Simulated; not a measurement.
**C2HBO: single-point calculation**

System: C2HBO.
Method: RKS r2SCAN-D4/def2-TZVPP.

The geometry comes from this level: PBE0-D4/def2-TZVP.

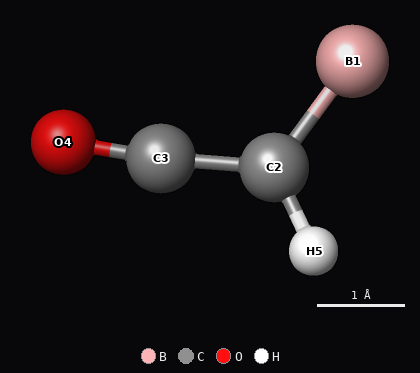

*The structure as given in the input (ball-and-stick view, seen at a tilt; atoms are numbered from 1 in the order of the input).*

**The input**
```yaml
crystal:
  periodic: [false, false, false]
  atoms:
    - {symbol: B, position_ang: [-0.541433, 0.968990, 0.103818]}
    - {symbol: C, position_ang: [0.095046, -0.335873, -0.355548]}
    - {symbol: C, position_ang: [0.779411, -1.083994, 0.484942]}
    - {symbol: O, position_ang: [1.355890, -1.668089, 1.286831]}
    - {symbol: H, position_ang: [-0.024334, -0.641590, -1.390228]}
basis:
  gaussian: {orbitals: def2-TZVPP}
hamiltonian: {xc: r2scan, dispersion: d4}
```

Run as:
```bash
dft run in.yaml --threads 2 --pin off --events-out ev --progress --plain --max-ram 4352MiB
```

**What the program printed**
```
Functional definition: r2SCAN
  name "r2SCAN"
  cite "Furness, Kaplan, Ning, Perdew & Sun, J. Phys. Chem. Lett. 11, 8208 (2020) doi:10.1021/acs.jpclett.0c02405"
  cite "Furness, Kaplan, Ning, Perdew & Sun, J. Phys. Chem. Lett. 11, 9248 (2020) doi:10.1021/acs.jpclett.0c03077"
  parent r2scan
  parameter k0 = 0.174
  parameter k1 = 0.065
  parameter a1 = 4.9479
  exchange = r2scan_x(k0 = k0, k1 = k1, a1 = a1)
  correlation = r2scan_c
739 factors; their error is unknown
mean field evaluation 1: about -4802.5627 eV, gradient 5.5e1 eV
mean field evaluation 2: about -4797.0615 eV, gradient 6.8e1 eV
mean field evaluation 4: about -4808.3121 eV, gradient 1.3e1 eV
mean field evaluation 8: about -4808.7276 eV, gradient 1.3e-1 eV
mean field evaluation 16: about -4808.7259 eV, gradient 4.8e-4 eV
mean field -4808.72589965 eV, -176.7174173408 hartree, gradient 6.3e-5 eV, S^2 0.000000; 0 other end points of the search recorded, 0 dependent functions left out
reference -4808.72590932 eV, -176.7174176960 hartree; 13, 13 occupied and 125, 125 virtual orbitals, 739 factors
Total energy: -4808.74575427 eV, -176.7181469844 hartree
```

**Key numbers**

```json
{"quantity": "outcome", "value": "converged"}
{"quantity": "total energy", "value": "−4808.7458 eV"}
{"quantity": "mean-field energy", "value": "−4808.7259 eV"}
{"quantity": "dispersion energy", "value": "−0.0198 eV"}
{"quantity": "SCF solution under orbital rotations", "value": "stable"}
{"quantity": "hardware", "value": "2 threads of Intel Xeon @ 3.00GHz, 11 GiB of memory available, shared host"}
{"quantity": "wall time", "value": "1.6 s (CPU time 2.9 s)"}
{"quantity": "peak memory", "value": "0.16 GiB"}
```
